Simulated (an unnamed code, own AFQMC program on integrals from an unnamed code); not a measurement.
# Ge₂ (singlet): quantum Monte Carlo beside coupled cluster at distance Ge1–Ge2 = 2.409 Å, cc-pVDZ, part 2 of 3

unnamed code, Gaussian basis, and an in-house AFQMC program on its integrals; all values are calculated; cc-pVDZ, frozen cores. Earlier steps stand in the parts before.

### Step 11. Phaseless AFQMC, CISD trial on RHF

It reads the integrals that the CCSD(T) run on this determinant wrote.

Command:

```
$ afqmc ham --method phaseless --trial cisd --walkers 170 --populations 1 --least-time 40 --time-step 0.005 --steps-per-block 50 --equilibration-blocks 28 --max-blocks 300 --target-error 0.00034 --factor-cut 1e-05 --seed 1291 --release-times 0.24,0.51,0.99,1.62,2.4 --release-step 0.03 --release-every 4 --taylor-order 6
```

What it wrote:

```text
orbitals 26  electrons 4 4  factors 194 of 658
reference energy -4150.58895634 Eh
CCSD correlation -0.16457016 Eh in 15 cycles, weight of the determinant in the CISD state 0.8306
energy of the start -4150.753526 Eh
 block  time / (1/Eh)  mean weight  energy / Eh
     1     0.250  0.9997  -4150.751244
     2     0.500  1.0000  -4150.751746
     3     0.750  1.0000  -4150.752468
     4     1.000  0.9998  -4150.753837
     5     1.250  1.0003  -4150.755218
     6     1.500  1.0001  -4150.756211
     7     1.750  0.9995  -4150.755449
     8     2.000  1.0005  -4150.757132
     9     2.250  1.0001  -4150.757721
    10     2.500  1.0002  -4150.757678
    17     4.250  0.9997  -4150.760929
    25     6.250  0.9996  -4150.760702
    33     8.250  0.9999  -4150.764004
    41    10.250  0.9996  -4150.769411
    49    12.250  0.9994  -4150.761819
    57    14.250  1.0000  -4150.762858
    65    16.250  0.9995  -4150.763670
    73    18.250  1.0000  -4150.759666
    81    20.250  1.0002  -4150.764900
    89    22.250  0.9998  -4150.762110
    97    24.250  0.9999  -4150.761645
   105    26.250  0.9994  -4150.759680
   113    28.250  1.0003  -4150.765366
   121    30.250  1.0002  -4150.762461
   129    32.250  0.9994  -4150.765063
   137    34.250  1.0001  -4150.765890
   145    36.250  1.0002  -4150.771068
   153    38.250  0.9998  -4150.764009
   161    40.250  1.0006  -4150.766802
   169    42.250  0.9998  -4150.765583
   177    44.250  0.9996  -4150.765488
   185    46.250  1.0009  -4150.764434
   193    48.250  1.0001  -4150.769829
   201    50.250  0.9980  -4150.762602
   209    52.250  0.9996  -4150.763247
   217    54.250  1.0006  -4150.764002
   225    56.250  1.0008  -4150.760021
   233    58.250  1.0004  -4150.761099
   241    60.250  0.9998  -4150.773448
   249    62.250  1.0000  -4150.763438
   257    64.250  1.0003  -4150.765057
   265    66.250  0.9992  -4150.765563
   273    68.250  0.9997  -4150.759933
   281    70.250  1.0008  -4150.762936
   289    72.250  1.0003  -4150.764605
   297    74.250  0.9990  -4150.761243
   305    76.250  0.9991  -4150.763533
   313    78.250  1.0007  -4150.762416
   321    80.250  0.9998  -4150.765664
blocks merged  error / Eh  count
     1  0.000197  300
     2  0.000247  150
     4  0.000297  75
     8  0.000358  37
    16  0.000452  18
    32  0.000496  9
released: time / (1/Eh)  energy / Eh  error  mean overlap
  0.24  -4150.764722  0.000557  0.9974
  0.51  -4150.765443  0.000549  0.9921
  0.99  -4150.765540  0.000505  0.9895
  1.62  -4150.765969  0.000571  0.9972
  2.40  -4150.765660  0.000614  1.0019
energy -4150.763852 +/- 0.000452 Eh
```

Energy -112948.0384 ± 0.0123 eV. The run doesn't count as converged. Caveats: constraint bias not in the error; error not settled.

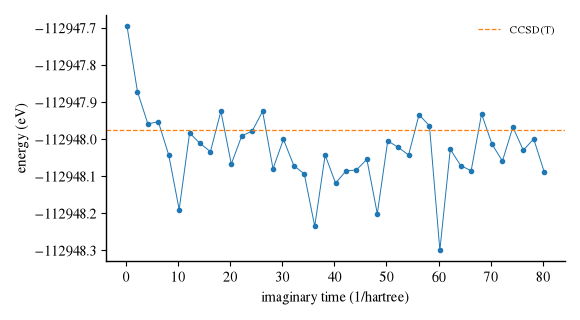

Block energies along the walk.

### Step 12. Phaseless AFQMC, single-determinant trial on RHF

It reads the integrals that the CCSD(T) run on this determinant wrote.

Command:

```
$ afqmc ham --method phaseless --trial hf --walkers 340 --populations 1 --least-time 40 --time-step 0.005 --steps-per-block 20 --equilibration-blocks 112 --max-blocks 600 --target-error 0.00102 --factor-cut 1e-05 --seed 1445 --taylor-order 6
```

What it wrote:

```text
orbitals 26  electrons 4 4  factors 194 of 658
reference energy -4150.58895634 Eh
CCSD correlation -0.16457016 Eh in 15 cycles, weight of the determinant in the CISD state 0.8306
energy of the start -4150.588956 Eh
 block  time / (1/Eh)  mean weight  energy / Eh
     1     0.100  1.0007  -4150.606223
     2     0.200  1.0006  -4150.621121
     3     0.300  1.0009  -4150.635453
     4     0.400  1.0002  -4150.649322
     5     0.500  1.0009  -4150.658271
     6     0.600  1.0004  -4150.668894
     7     0.700  1.0007  -4150.680621
     8     0.800  1.0000  -4150.685629
     9     0.900  1.0010  -4150.694530
    10     1.000  1.0009  -4150.699919
    18     1.800  0.9999  -4150.727006
    35     3.500  0.9996  -4150.750829
    52     5.200  1.0004  -4150.764563
    69     6.900  0.9994  -4150.767728
    86     8.600  0.9996  -4150.793653
   103    10.300  0.9999  -4150.767042
   120    12.000  0.9992  -4150.774711
   137    13.700  1.0003  -4150.769136
   154    15.400  0.9998  -4150.756294
   171    17.100  0.9999  -4150.756944
   188    18.800  1.0007  -4150.761029
   205    20.500  0.9995  -4150.781681
   222    22.200  0.9993  -4150.770599
   239    23.900  0.9999  -4150.776866
   256    25.600  0.9993  -4150.772370
   273    27.300  1.0006  -4150.756165
   290    29.000  1.0010  -4150.762172
   307    30.700  1.0004  -4150.750769
   324    32.400  1.0001  -4150.777409
   341    34.100  1.0000  -4150.756850
   358    35.800  0.9997  -4150.749839
   375    37.500  0.9997  -4150.743194
   392    39.200  1.0005  -4150.746366
   409    40.900  1.0003  -4150.813580
   426    42.600  0.9991  -4150.768968
   443    44.300  1.0003  -4150.758713
   460    46.000  0.9993  -4150.766419
   477    47.700  1.0000  -4150.745420
   494    49.400  0.9992  -4150.746651
   511    51.100  0.9993  -4150.762163
   528    52.800  1.0002  -4150.757217
   545    54.500  1.0007  -4150.767770
   562    56.200  1.0005  -4150.761198
   579    57.900  1.0002  -4150.757041
   596    59.600  0.9995  -4150.778508
   613    61.300  1.0010  -4150.753903
   630    63.000  0.9996  -4150.756052
   647    64.700  1.0002  -4150.753715
   664    66.400  0.9999  -4150.750310
   681    68.100  0.9998  -4150.752098
   698    69.800  0.9991  -4150.753453
blocks merged  error / Eh  count
     1  0.000527  600
     2  0.000702  300
     4  0.000931  150
     8  0.001227  75
    16  0.001527  37
    32  0.001768  18
    64  0.002392  9
energy -4150.759919 +/- 0.001768 Eh
```

Energy -112947.9314 ± 0.0481 eV. Caveats: constraint bias not in the error; error above the target. The error still grows with block length (0.0416 to 0.0651 eV), so the bar may be too small.

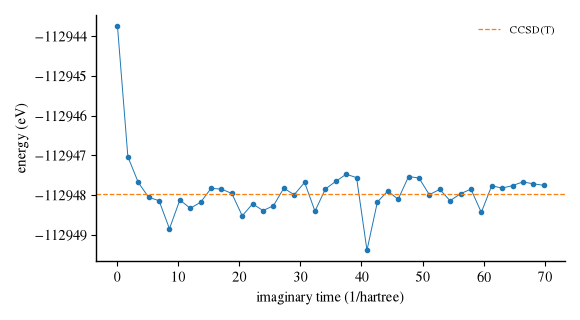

Block energies along the walk.

### Step 13. Free-projection AFQMC, CISD trial on RHF

It reads the integrals that the CCSD(T) run on this determinant wrote.

Command:

```
$ afqmc ham --method free --trial cisd --walkers 170 --time-step 0.03 --max-blocks 80 --target-error 0.00034 --factor-cut 1e-05 --seed 6957 --times 0,0.3,0.6,1.2,1.8,2.4,3.6,4.8,6 --taylor-order 8
```

What it wrote:

```text
orbitals 26  electrons 4 4  factors 194 of 658
reference energy -4150.58895634 Eh
CCSD correlation -0.16457016 Eh in 15 cycles, weight of the determinant in the CISD state 0.8306
repeat  energy at the last time / Eh  error
    10  -4150.763985  0.001477
    20  -4150.764067  0.001005
    30  -4150.763611  0.000716
    40  -4150.763647  0.000599
    50  -4150.763837  0.000544
    60  -4150.763638  0.000461
    70  -4150.763793  0.000418
    80  -4150.763836  0.000394
time / (1/Eh)  energy / Eh  error  mean overlap
  0.00  -4150.753404  0.000115  1.2025
  0.30  -4150.757038  0.000158  1.2028
  0.60  -4150.759330  0.000161  1.1935
  1.20  -4150.761054  0.000177  1.2102
  1.80  -4150.761930  0.000187  1.2182
  2.40  -4150.762531  0.000200  1.2224
  3.60  -4150.762779  0.000265  1.2434
  4.80  -4150.763320  0.000315  1.2483
  6.00  -4150.763836  0.000394  1.2352
energy -4150.763836 +/- 0.000394 Eh
```

Energy -112948.0380 ± 0.0107 eV. The run doesn't count as converged. Caveats: remainder of the start not in the error; start not forgotten.

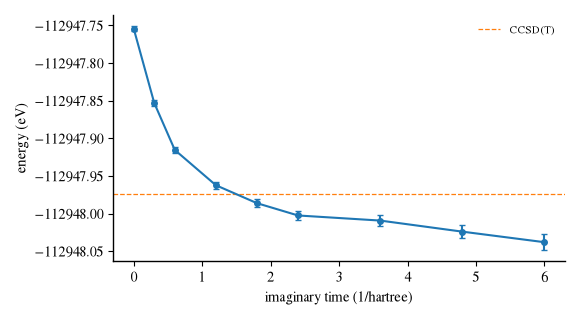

Energy against projection time, with error bars.

### Step 14. Free-projection AFQMC, CID trial on RHF (settings varied)

It reads the integrals that the CCSD(T) run on this determinant wrote.

Command:

```
$ afqmc ham --method free --trial cid --walkers 100 --time-step 0.08 --max-blocks 60 --target-error 0.00068 --factor-cut 0.001 --seed 4131 --times 0.0,0.48,0.96,2.0,3.04,4.0 --taylor-order 10
```

What it wrote:

```text
orbitals 26  electrons 4 4  factors 119 of 658
reference energy -4150.58895634 Eh
CCSD correlation -0.16453483 Eh in 15 cycles, weight of the determinant in the CISD state 0.8306
repeat  energy at the last time / Eh  error
    10  -4150.763532  0.000773
    20  -4150.763029  0.000604
    30  -4150.763030  0.000446
time / (1/Eh)  energy / Eh  error  mean overlap
  0.00  -4150.753666  0.000219  1.2022
  0.48  -4150.759179  0.000298  1.1873
  0.96  -4150.761367  0.000402  1.1769
  2.00  -4150.763122  0.000419  1.1868
  3.04  -4150.762616  0.000432  1.2120
  4.00  -4150.763065  0.000434  1.2105
energy -4150.763065 +/- 0.000434 Eh
```

Energy -112948.0170 ± 0.0118 eV. Caveats: remainder of the start not in the error.

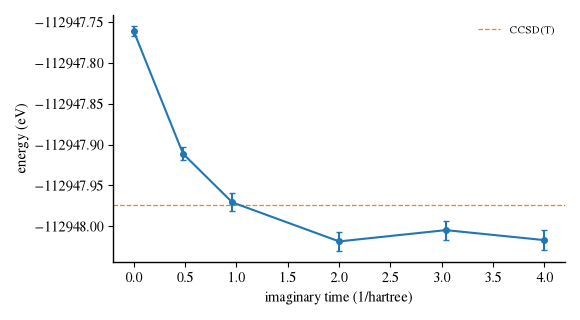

Energy against projection time, with error bars.

### Step 15. Free-projection AFQMC, CISD trial on RHF (settings varied)

It reads the integrals that the CCSD(T) run on this determinant wrote.

Command:

```
$ afqmc ham --method free --trial cisd --walkers 100 --time-step 0.05 --max-blocks 30 --target-error 0.00068 --factor-cut 0.001 --seed 7499 --times 0.0,0.5,1.0,2.0,3.0,4.0 --taylor-order 6
```

What it wrote:

```text
orbitals 26  electrons 4 4  factors 119 of 658
reference energy -4150.58895634 Eh
CCSD correlation -0.16453483 Eh in 15 cycles, weight of the determinant in the CISD state 0.8306
repeat  energy at the last time / Eh  error
    10  -4150.761776  0.000873
    20  -4150.763374  0.000656
    30  -4150.763614  0.000531
time / (1/Eh)  energy / Eh  error  mean overlap
  0.00  -4150.754516  0.000415  1.2117
  0.50  -4150.759674  0.000420  1.1967
  1.00  -4150.761640  0.000359  1.1984
  2.00  -4150.763260  0.000491  1.1959
  3.00  -4150.764736  0.000501  1.1561
  4.00  -4150.763614  0.000531  1.1673
energy -4150.763614 +/- 0.000531 Eh
```

Energy -112948.0319 ± 0.0144 eV. Caveats: remainder of the start not in the error.

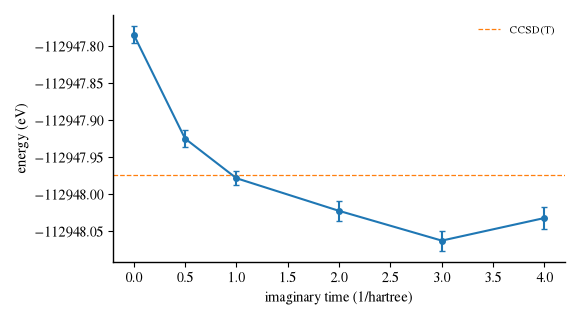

Energy against projection time, with error bars.

### Step 16. UHF

File in.yaml:

```yaml
crystal:
  periodic: [false, false, false]
  atoms:
    - {symbol: Ge, position_ang: [0.000000, 0.000000, 0.000000]}
    - {symbol: Ge, position_ang: [0.000000, 0.000000, 2.409455]}
basis:
  gaussian: {orbitals: cc-pVDZ}
magnetization: {spin_polarized: true, initial_magnetization: 0}
hamiltonian: {xc: hf}
output: {orbitals: {seedname: orbitals}}
```

Command:

```
$ dft run in.yaml --threads 1 --pin off --events-out ev --progress --plain --max-ram 1382MiB
```

What it wrote, cut to the lines that bear on the results:

```text
Functional definition: HF
  name "HF"
  cite "Fock, Z. Phys. 61, 126 (1930) doi:10.1007/BF01340294"
  parent pbe
[...]
658 factors; integrals over basis functions are off by at most 7.0e-4 eV
[...]
mean field -112944.09099499 eV, -4150.6187878114 hartree, gradient 4.2e-6 eV, S^2 1.638291; 9 other end points of the search recorded, 0 dependent functions left out
reference -112944.09099499 eV, -4150.6187878114 hartree; 32, 32 occupied and 22, 22 virtual orbitals, 658 factors
Total energy: -112944.09099499 eV, -4150.6187878114 hartree
```

It took 12 s on 1 thread of Intel Xeon Platinum 8175M at 2.50GHz (Skylake/Cascade Lake), shared host.

From the report: ⟨S²⟩ of the determinant 1.638 (pure singlet: 0.00). The determinant is far from a pure spin state, so its energy mixes those of several spin states (harmless only where they are near-degenerate, as at dissociation).

### Step 17. CCSD(T) on UHF

in.yaml: that of step 16 with these lines changed.

```diff
@@ -8,3 +8,2 @@
 magnetization: {spin_polarized: true, initial_magnetization: 0}
-hamiltonian: {xc: hf}
-output: {orbitals: {seedname: orbitals}}
+correlation: {method: ccsd_t, electrons: outside_noble_gas, hamiltonian_folder: ham}
```

The command is unchanged.

What it wrote, cut to the lines that bear on the results:

```text
Functional definition: HF
  name "HF"
  cite "Fock, Z. Phys. 61, 126 (1930) doi:10.1007/BF01340294"
  parent pbe
[...]
658 factors; integrals over basis functions are off by at most 7.0e-4 eV
[...]
mean field -112944.09099499 eV, -4150.6187878114 hartree, gradient 1.5e-6 eV, S^2 1.638291; 36 other end points of the search recorded, 0 dependent functions left out
determinant -112944.09099499 eV, -4150.6187878114 hartree, with singles and doubles -112947.90492905 eV, -4150.7589473029 hartree
[...]
reference -112944.07000075 eV, -4150.6180162872 hartree; 4, 4 occupied and 22, 22 virtual orbitals, 658 factors
second order -3.27913715 eV of doubles, -0.00000000 eV of singles
cycle   1  -4.07459759 eV  change   -2.7e-7 eV  update   9.5e-7
perturbative correction -0.21144761 eV, -0.0077705564 hartree
WARN: the results are in doubt because among natural orbitals full CI differs from the method by +0.436 eV
Total energy: -112948.35604595 eV, -4150.7755255430 hartree
In doubt: among natural orbitals full CI differs from the method by +0.436 eV
```

It took 89 s on 1 thread of Intel Xeon Platinum 8175M at 2.50GHz (Skylake/Cascade Lake), shared host.

From the report: ⟨S²⟩ of the determinant 1.011 (pure singlet: 0.00); correlation -4.2860 eV; T1 0.015; largest double amplitude 0.13. The determinant is far from a pure spin state, so its energy mixes those of several spin states (harmless only where they are near-degenerate, as at dissociation). The program marks this result as in doubt; its last lines say why.

This run also writes the integrals to the folder ham.

### Step 18. CCSDT(Q) on UHF

in.yaml: that of step 17 with these lines changed.

```diff
@@ -8,2 +8,2 @@
 magnetization: {spin_polarized: true, initial_magnetization: 0}
-correlation: {method: ccsd_t, electrons: outside_noble_gas, hamiltonian_folder: ham}
+correlation: {method: ccsdt_q, electrons: outside_noble_gas}
```

The command is unchanged.

What it wrote, cut to the lines that bear on the results:

```text
Functional definition: HF
  name "HF"
  cite "Fock, Z. Phys. 61, 126 (1930) doi:10.1007/BF01340294"
  parent pbe
[...]
1057 factors; integrals over basis functions are off by at most 9.2e-8 eV
[...]
mean field -112944.09105941 eV, -4150.6187901788 hartree, gradient 2.9e-6 eV, S^2 1.638291; 36 other end points of the search recorded, 0 dependent functions left out
determinant -112944.09105941 eV, -4150.6187901788 hartree, with singles and doubles -112947.90498700 eV, -4150.7589494325 hartree
[...]
second order -3.27913380 eV of doubles, -0.00000000 eV of singles
cycle   1  -3.81771196 eV  change   -5.4e-1 eV  update   8.9e-2
[...]
cycle  20  -4.44674716 eV  change    9.4e-7 eV  update   4.4e-7
perturbative correction -0.07468475 eV, -0.0027446140 hartree
WARN: the results are in doubt because among natural orbitals full CI differs from the method by +0.575 eV
Total energy: -112948.59150254 eV, -4150.7841784134 hartree
In doubt: among natural orbitals full CI differs from the method by +0.575 eV
```

Wall time 1.9 min (1 thread of Intel Xeon Platinum 8175M at 2.50GHz (Skylake/Cascade Lake), shared host).

From the report: ⟨S²⟩ of the determinant 1.011 (pure singlet: 0.00); correlation -4.5214 eV; T1 0.015; largest double amplitude 0.69. The determinant is far from a pure spin state, so its energy mixes those of several spin states (harmless only where they are near-degenerate, as at dissociation). Mind the lines of doubt at the end of the log.

(Part 2 of 3 ends here.)
